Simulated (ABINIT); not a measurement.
# Berry calculation of SnSeS

SnSeS (3 atoms in the cell), computed with Kohn-Sham DFT of a periodic cell, LDA, HGH LDA, no spin polarisation (ABINIT 10.8.3).

The structure derives from a Materials Project entry.

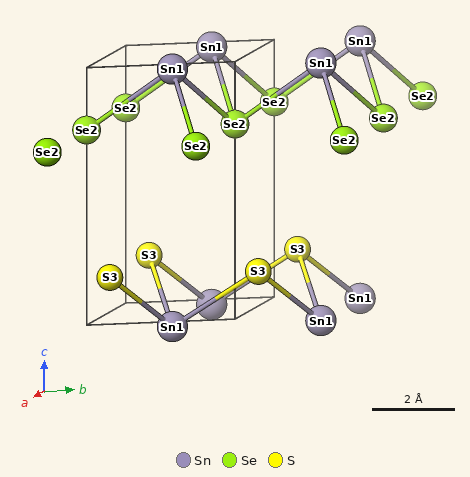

*The input geometry (ball-and-stick view of the cell of the calculation, repeated 2 × 2 × 1, seen slightly off an axis; atoms are numbered from 1 in the order of the input). An atom can appear more than once, as a periodic image.*

### Input file
```
# Pseudopotentials
pp_dirpath "./"
pseudos "Sn.hgh, Se.hgh, S.hgh"

# Structure
acell 3.76020271 3.76020271 6.36402501 Angstrom
rprim
     1.0000000000     0.0000000000     0.0000000000
    -0.5000000000     0.8660254038     0.0000000000
     0.0000000000     0.0000000000     1.0000000000
ntypat 3
znucl 50 34 16
natom 3
typat 1 2 3
xred
            1/3            2/3   0.0076460600
            0.0            0.0   0.7577104000
            2/3            1/3   0.2346445400

# Plane-wave basis
ecut 761.918815 eV

# k points
kptopt 3
ngkpt 6 6 3
nshiftk 1
shiftk 0.0 0.0 0.0
istwfk *1

# Exchange and correlation
ixc 7

# Bands and occupations
nband 8
occopt 1

# SCF cycle
nstep 80
diemac 6.0
tolvrs 1.0e-13

# Output
iomode 3
prteig 0
prtebands 0
prtwf 0
prtden 0

# Berry phase
berryopt -1
rfdir 1 1 1
```

Launched with:
```bash
abinit run.abi > log 2>&1
```

### The program's output
```
.Version 10.8.3 of ABINIT
 Symmetries : space group P3 m 1 (#156); Bravais hP (primitive hexag.)
================================================================================
 Values of the parameters that define the memory need of the present run
     intxc =       0    ionmov =       0      iscf =       7    lmnmax =       6
     lnmax =       6     mgfft =      60  mpssoang =       3    mqgrid =    3001
     natom =       3  nloc_mem =       1    nspden =       1   nspinor =       1
    nsppol =       1      nsym =       6    n1xccc =       0    ntypat =       3
    occopt =       1   xclevel =       1
       mpw =        3767          nfft =       77760          nkpt =         108
================================================================================
================================================================================

--------------------------------------------------------------------------------
------------- Echo of variables that govern the present computation ------------
--------------------------------------------------------------------------------
 -outvars: echo values of preprocessed input variables --------
            acell      7.1057532998E+00  7.1057532998E+00  1.2026264327E+01 Bohr
              amu      1.18710000E+02  7.89600000E+01  3.20660000E+01
         berryopt          -1
           diemac      6.00000000E+00
             ecut      2.80000000E+01 Hartree
                       outvar_i_n : Printing only first  50 k-points.
              ixc           7
                       outvar_i_n : Printing only first  50 k-points.
           kptopt           3
         kptrlatt        6    0    0      0    6    0      0    0    3
          kptrlen      3.60787930E+01
            natom           3
            nband           8
            ngfft          36      36      60
             nkpt         108
            nstep          80
             nsym           6
           ntypat           3
           prtden           0
        prtebands           0
           prteig           0
            prtwf           0
            rprim      1.0000000000E+00  0.0000000000E+00  0.0000000000E+00
                      -5.0000000000E-01  8.6602540380E-01  0.0000000000E+00
                       0.0000000000E+00  0.0000000000E+00  1.0000000000E+00
          spgroup         156
           tolvrs      1.00000000E-13
            typat      1  2  3
                       outvars : Printing only first  50 k-points.
           xangst      8.7562360020E-18  2.1709540469E+00  4.8659717068E-02
                       0.0000000000E+00  0.0000000000E+00  4.8220879359E+00
                       1.8801013550E+00  1.0854770234E+00  1.4932837210E+00
            xcart      1.6546887938E-17  4.1025085805E+00  9.1953538623E-02
                       0.0000000000E+00  0.0000000000E+00  9.1124255540E+00
                       3.5528766499E+00  2.0512542903E+00  2.8218972610E+00
             xred      3.3333333333E-01  6.6666666667E-01  7.6460600000E-03
                       0.0000000000E+00  0.0000000000E+00  7.5771040000E-01
                       6.6666666667E-01  3.3333333333E-01  2.3464454000E-01
            znucl       50.00000   34.00000   16.00000

================================================================================

 chkinp: Checking input parameters for consistency.

================================================================================
== DATASET  1 ==================================================================

--- !DatasetInfo
iteration_state: {dtset: 1, }
dimensions: {natom: 3, nkpt: 108, mband: 8, nsppol: 1, nspinor: 1, nspden: 1, mpw: 3767, }
cutoff_energies: {ecut:  28.0, pawecutdg:  -1.0, }
electrons: {nelect:   1.60000000E+01, charge:   0.00000000E+00, occopt:   1.00000000E+00, tsmear:   1.00000000E-02, }
meta: {optdriver: 0, ionmov: 0, optcell: 0, iscf: 7, paral_kgb: 0, }
...

 Exchange-correlation functional for the present dataset will be:
  LDA: Perdew-Wang 92 LSD fit to Ceperley-Alder data - ixc=7
  J.P.Perdew and Y.Wang, PRB 45, 13244 (1992)

 Real(R)+Recip(G) space primitive vectors, cartesian coordinates (Bohr,Bohr^-1):
 R(1)=  7.1057533  0.0000000  0.0000000  G(1)=  0.1407310  0.0812511  0.0000000
 R(2)= -3.5528766  6.1537629  0.0000000  G(2)=  0.0000000  0.1625022  0.0000000
 R(3)=  0.0000000  0.0000000 12.0262643  G(3)=  0.0000000  0.0000000  0.0831513
 Unit cell volume ucvol=  5.2587391E+02 bohr^3
 Angles (23,13,12)=  9.00000000E+01  9.00000000E+01  1.20000000E+02 degrees

 getcut: wavevector=  0.0000  0.0000  0.0000  ngfft=  36  36  60
         ecut(hartree)=     28.000   => boxcut(ratio)=   2.09448

--- Pseudopotential description ------------------------------------------------
- pspini: atom type   1  psp file is ./Sn.hgh
  50.00000   4.00000     10605                znucl, zion, pspdat
    3    1    2    0      2001   0.00000      pspcod,pspxc,lmax,lloc,mmax,r2well

 pspatm : COMMENT -
  the projectors are not normalized,
  so that the KB energies are not consistent with
  definition in PRB44, 8503 (1991).
  However, this does not influence the results obtained hereafter.

- pspini: atom type   2  psp file is ./Se.hgh
  34.00000   6.00000     10605                znucl, zion, pspdat
    3    1    2    0      2001   0.00000      pspcod,pspxc,lmax,lloc,mmax,r2well

 pspatm : COMMENT -
  the projectors are not normalized,
  so that the KB energies are not consistent with
  definition in PRB44, 8503 (1991).
  However, this does not influence the results obtained hereafter.

- pspini: atom type   3  psp file is ./S.hgh
  16.00000   6.00000     10605                znucl, zion, pspdat
    3    1    1    0      2001   0.00000      pspcod,pspxc,lmax,lloc,mmax,r2well

 pspatm : COMMENT -
  the projectors are not normalized,
  so that the KB energies are not consistent with
  definition in PRB44, 8503 (1991).
  However, this does not influence the results obtained hereafter.

   5.45409246E+02                                ecore*ucvol(ha*bohr**3)
--------------------------------------------------------------------------------

  initberry: for direction 1, nkstr =   6, nstr =     18
  initberry: for direction 2, nkstr =   6, nstr =     18
  initberry: for direction 3, nkstr =   3, nstr =     36

================================================================================

--- !BeginCycle
iteration_state: {dtset: 1, }
solver: {iscf: 7, nstep: 80, nline: 4, wfoptalg: 0, }
tolerances: {tolvrs: 1.00E-13, }
...

     iter   Etot(hartree)      deltaE(h)  residm     vres2
 ETOT  1  -23.221141900146    -2.322E+01 3.917E-02 6.385E+02
 ETOT  2  -23.280952782145    -5.981E-02 1.283E-03 5.992E+02
 ETOT  3  -23.343349107415    -6.240E-02 1.474E-03 4.954E+00
 ETOT  4  -23.344003264183    -6.542E-04 5.922E-05 6.655E-01
 ETOT  5  -23.344042800977    -3.954E-05 3.511E-06 1.576E-02
 ETOT  6  -23.344045142848    -2.342E-06 1.307E-06 8.611E-03
 ETOT  7  -23.344045706202    -5.634E-07 5.502E-08 2.365E-04
 ETOT  8  -23.344045729861    -2.366E-08 1.784E-08 2.532E-06
 ETOT  9  -23.344045730779    -9.177E-10 4.436E-10 1.019E-07
 ETOT 10  -23.344045730854    -7.548E-11 1.813E-10 1.369E-07
 ETOT 11  -23.344045730873    -1.889E-11 9.751E-12 7.908E-09
 ETOT 12  -23.344045730875    -1.904E-12 1.962E-12 1.982E-11
 ETOT 13  -23.344045730875    -4.690E-13 2.287E-13 1.501E-11
 ETOT 14  -23.344045730875    -5.329E-14 4.342E-14 9.801E-12
 ETOT 15  -23.344045730875    -3.197E-14 8.479E-15 6.005E-13
 ETOT 16  -23.344045730875     2.380E-13 1.663E-15 4.227E-13
 ETOT 17  -23.344045730875    -1.315E-13 2.892E-16 1.420E-14

 At SCF step   17       vres2   =  1.42E-14 < tolvrs=  1.00E-13 =>converged.

 Computing the polarization (Berry phase) for reciprocal vector:
  0.16667  0.00000  0.00000 (in reduced coordinates)
  0.02346  0.01354  0.00000 (in cartesian coordinates - atomic units)
 Number of strings:    18
 Number of k points in string:    6

 Summary of the results
 Electronic Berry phase     6.670504830E-01
            Ionic phase    -6.666666667E-01
            Total phase     3.838162936E-04
    Remapping in [-1,1]     3.838162936E-04

           Polarization     4.491408295E-06 (a.u. of charge)/bohr^2
           Polarization     2.569748760E-04 C/m^2

 Computing the polarization (Berry phase) for reciprocal vector:
  0.00000  0.16667  0.00000 (in reduced coordinates)
  0.00000  0.02708  0.00000 (in cartesian coordinates - atomic units)
 Number of strings:    18
 Number of k points in string:    6

 Summary of the results
 Electronic Berry phase    -6.670504849E-01
            Ionic phase     6.666666667E-01
            Total phase    -3.838182632E-04
    Remapping in [-1,1]    -3.838182632E-04

           Polarization    -4.491431344E-06 (a.u. of charge)/bohr^2
           Polarization    -2.569761947E-04 C/m^2

 Computing the polarization (Berry phase) for reciprocal vector:
  0.00000  0.00000  0.33333 (in reduced coordinates)
  0.00000  0.00000  0.02772 (in cartesian coordinates - atomic units)
 Number of strings:    36
 Number of k points in string:    3

 Summary of the results
 Electronic Berry phase     7.545492969E-04
            Ionic phase    -1.528612000E-02
            Total phase    -1.453157070E-02
    Remapping in [-1,1]    -1.453157070E-02

           Polarization    -3.323239772E-04 (a.u. of charge)/bohr^2
           Polarization    -1.901383869E-02 C/m^2

 Polarization in cartesian coordinates (a.u.):
 (the sum of the electronic and ionic Berry phase has been folded into [-1, 1])
     Electronic berry phase:        0.135200551E-01  -0.780580744E-02   0.172558651E-04
     Ionic:                        -0.135122757E-01   0.780131601E-02  -0.349579842E-03
     Total:                         0.777936067E-05  -0.449143134E-05  -0.332323977E-03

 Polarization in cartesian coordinates (C/m^2):
 (the sum of the electronic and ionic Berry phase has been folded into [-1, 1])
     Electronic berry phase:        0.773546791E+00  -0.446607449E+00   0.987290287E-03
     Ionic:                        -0.773101696E+00   0.446350473E+00  -0.200011290E-01
     Total:                         0.445094303E-03  -0.256976195E-03  -0.190138387E-01

 Cartesian components of stress tensor (hartree/bohr^3)
  sigma(1 1)=  1.10059876E-04  sigma(3 2)=  0.00000000E+00
  sigma(2 2)=  1.10059876E-04  sigma(3 1)=  0.00000000E+00
  sigma(3 3)=  9.01537782E-05  sigma(2 1)=  0.00000000E+00

--- !ResultsGS
iteration_state: {dtset: 1, }
comment   : Summary of ground state results
lattice_vectors:
- [  7.1057533,   0.0000000,   0.0000000, ]
- [ -3.5528766,   6.1537629,   0.0000000, ]
- [  0.0000000,   0.0000000,  12.0262643, ]
lattice_lengths: [   7.10575,    7.10575,   12.02626, ]
lattice_angles: [ 90.000,  90.000, 120.000, ] # degrees, (23, 13, 12)
lattice_volume:   5.2587391E+02
convergence: {deltae: -1.315E-13, res2:  1.420E-14, residm:  2.892E-16, diffor: null, }
etotal    :  -2.33440457E+01
entropy   :   0.00000000E+00
fermie    :   7.89355375E-02
cartesian_stress_tensor: # hartree/bohr^3
- [  1.10059876E-04,   0.00000000E+00,   0.00000000E+00, ]
- [  0.00000000E+00,   1.10059876E-04,   0.00000000E+00, ]
- [  0.00000000E+00,   0.00000000E+00,   9.01537782E-05, ]
pressure_GPa:  -3.0429E+00
xred      :
- [  3.3333E-01,   6.6667E-01,   7.6461E-03, Sn]
- [  0.0000E+00,   0.0000E+00,   7.5771E-01, Se]
- [  6.6667E-01,   3.3333E-01,   2.3464E-01,  S]
cartesian_forces: # hartree/bohr
- [  1.04208154E-28,  -1.73201138E-28,  -1.37549422E-03, ]
- [ -5.21040772E-29,   8.66005692E-29,   3.96182887E-03, ]
- [ -5.21040772E-29,   8.66005692E-29,  -2.58633465E-03, ]
force_length_stats: {min:   1.37549422E-03, max:   3.96182887E-03, mean:   2.64121925E-03, }
...

 Integrated electronic density in atomic spheres:
 ------------------------------------------------
 Atom  Sphere_radius  Integrated_density
    1        2.00000          0.93549330
    2        2.00000          3.24576108
    3        2.00000          3.84301807
================================================================================

 ----iterations are completed or convergence reached----

 Mean square residual over all n,k,spin=   86.971E-20; max=  28.923E-17
 reduced coordinates (array xred) for    3 atoms
       0.333333333333      0.666666666667      0.007646060000
       0.000000000000      0.000000000000      0.757710400000
       0.666666666667      0.333333333333      0.234644540000
 rms dE/dt=  1.9752E-02; max dE/dt=  3.1105E-02; dE/dt below (all hartree)
    1      -0.000000000000      0.000000000000      0.016543466478
    2       0.000000000000     -0.000000000000     -0.047644591826
    3       0.000000000000     -0.000000000000      0.031105353507

 cartesian coordinates (angstrom) at end:
    1      0.00000000000000     2.17095404686507     0.04865971706796
    2      0.00000000000000     0.00000000000000     4.82208793593710
    3      1.88010135500000     1.08547702343253     1.49328372101995

 cartesian forces (hartree/bohr) at end:
    1      0.00000000000000    -0.00000000000000    -0.00137549422178
    2     -0.00000000000000     0.00000000000000     0.00396182887017
    3     -0.00000000000000     0.00000000000000    -0.00258633464839
 frms,max,avg= 1.6423966E-03 3.9618289E-03   0.000E+00  0.000E+00 -1.172E-07 h/b

 cartesian forces (eV/Angstrom) at end:
    1      0.00000000000000    -0.00000000000000    -0.07073075673375
    2     -0.00000000000000     0.00000000000000     0.20372543162956
    3     -0.00000000000000     0.00000000000000    -0.13299467489581
 frms,max,avg= 8.4455429E-02 2.0372543E-01   0.000E+00  0.000E+00 -6.026E-06 e/A
 length scales=  7.105753299796  7.105753299796 12.026264327328 bohr
              =  3.760202710000  3.760202710000  6.364025010000 angstroms
 Fermi (or HOMO) energy (hartree) =   0.07894   Average Vxc (hartree)=  -0.31921
 Eigenvalues (hartree) for nkpt= 108  k points:
 kpt#   1, nband=  8, wtk=  0.00926, kpt=  0.0000  0.0000  0.0000 (reduced coord)
  -0.42454   -0.36038   -0.13302    0.04606    0.04606    0.07000    0.07777    0.07777
 prteigrs : prtvol=0 or 1, do not print more k-points.

--- !EnergyTerms
iteration_state     : {dtset: 1, }
comment             : Components of total free energy in Hartree
kinetic             :  8.38703264534593E+00
hartree             :  3.46433088081156E+00
xc                  : -5.32612138985750E+00
Ewald energy        : -2.08439408224672E+01
psp_core            :  1.03714832038647E+00
local_psp           : -1.34112441537215E+01
non_local_psp       :  3.34874878862700E+00
total_energy        : -2.33440457308753E+01
total_energy_eV     : -6.35223844926691E+02
band_energy         : -1.70099379225983E+00
...

 Cartesian components of stress tensor (hartree/bohr^3)
  sigma(1 1)=  1.10059876E-04  sigma(3 2)=  0.00000000E+00
  sigma(2 2)=  1.10059876E-04  sigma(3 1)=  0.00000000E+00
  sigma(3 3)=  9.01537782E-05  sigma(2 1)=  0.00000000E+00

-Cartesian components of stress tensor (GPa)         [Pressure= -3.0429E+00 GPa]
- sigma(1 1)=  3.23807336E+00  sigma(3 2)=  0.00000000E+00
- sigma(2 2)=  3.23807336E+00  sigma(3 1)=  0.00000000E+00
- sigma(3 3)=  2.65241573E+00  sigma(2 1)=  0.00000000E+00

== END DATASET(S) ==============================================================
================================================================================

 -outvars: echo values of variables after computation  --------
            acell      7.1057532998E+00  7.1057532998E+00  1.2026264327E+01 Bohr
           etotal     -2.3344045731E+01
            fcart      1.0420815431E-28 -1.7320113832E-28 -1.3754942218E-03
                      -5.2104077156E-29  8.6600569160E-29  3.9618288702E-03
                      -5.2104077156E-29  8.6600569160E-29 -2.5863346484E-03
            rprim      1.0000000000E+00  0.0000000000E+00  0.0000000000E+00
                      -5.0000000000E-01  8.6602540380E-01  0.0000000000E+00
                       0.0000000000E+00  0.0000000000E+00  1.0000000000E+00
           strten      1.1005987645E-04  1.1005987638E-04  9.0153778201E-05
                       0.0000000000E+00  0.0000000000E+00  0.0000000000E+00
           xangst      8.7562360020E-18  2.1709540469E+00  4.8659717068E-02
                       0.0000000000E+00  0.0000000000E+00  4.8220879359E+00
                       1.8801013550E+00  1.0854770234E+00  1.4932837210E+00
             xred      3.3333333333E-01  6.6666666667E-01  7.6460600000E-03
                       0.0000000000E+00  0.0000000000E+00  7.5771040000E-01
                       6.6666666667E-01  3.3333333333E-01  2.3464454000E-01
 Calculation completed.
```

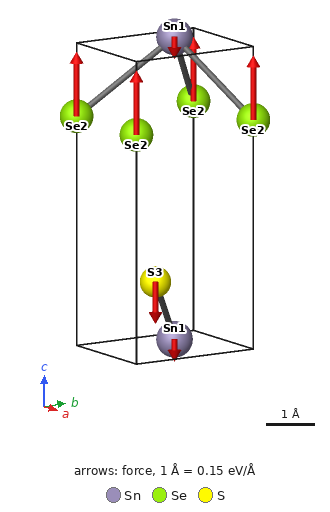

*Forces on the atoms as red arrows (ball-and-stick view of the cell of the calculation, seen slightly off an axis; atoms are numbered from 1 in the order of the input).*

The largest act on Se2 (0.20 eV/Å); S3 (0.13 eV/Å); Sn1 (0.07 eV/Å). The geometry is not a stationary point of this energy.

### Key numbers

- outcome: converged
- space group (tolerance 0.01 Å): P3m1 (156)
- electrons treated: 16
- free energy: −635.2238 eV
- Fermi energy: 2.148 eV
- pressure: −3.04 GPa
- largest force (length of the vector): 0.204 eV/Å
- hardware: 1 thread of AMD EPYC (Zen 5), 32 GiB of memory available, shared host
- wall time: 82 s
- peak memory: 0.13 GiB
